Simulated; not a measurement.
# CdS: which phonons feel the volume

Hawleyite (CdS) in the cubic space group F4̄3m; a = 5.926 Å. Phonons computed with PBE from force constants that density-functional perturbation theory gave on 4 × 4 × 4 wavevectors (a plane-wave cutoff of 420 eV and 8 × 8 × 8 k-points).

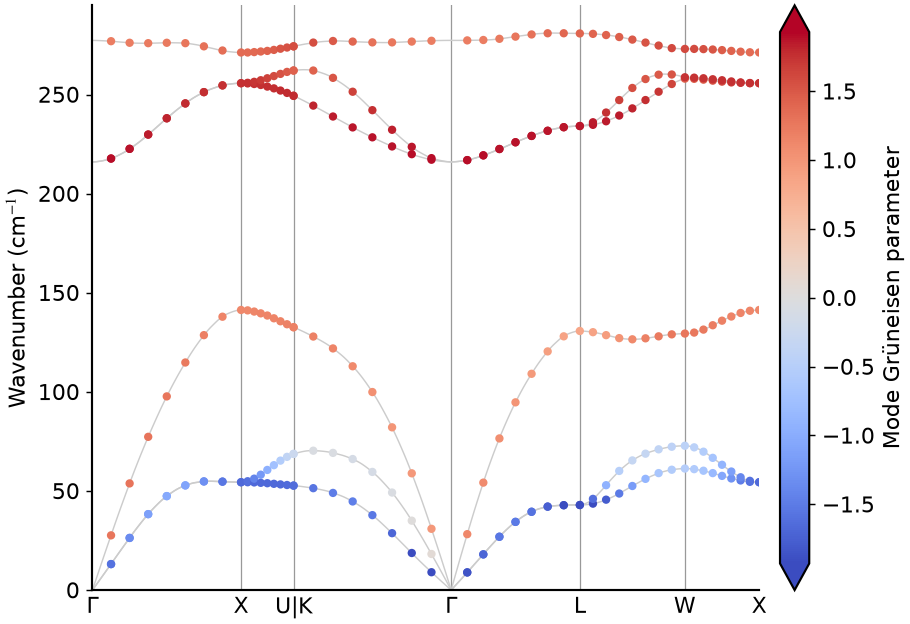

The Grüneisen parameter of a mode, −d ln ω / d ln V, tells how its frequency responds to a change of volume; here it comes from phonons at 98.5 and 101.5 % of the volume. Apart from Γ itself it runs on this path from −2.15 (between Γ and K, about 12 % of the way from Γ, 9.0 cm⁻¹) to 1.89 (between Γ and X, about 12 % of the way from Γ, 218 cm⁻¹). 33 % of the points are negative: these modes stiffen as the crystal expands, and where they dominate, at low temperature, they can make it contract on heating.

Measured cost: 2.9 min on 2 threads of Arm Neoverse V2, shared host (DFPT phonons, PBE, CdS, 2 atoms, k-mesh 8×8×8, cutoff 420 eV, q-mesh 4×4×4).
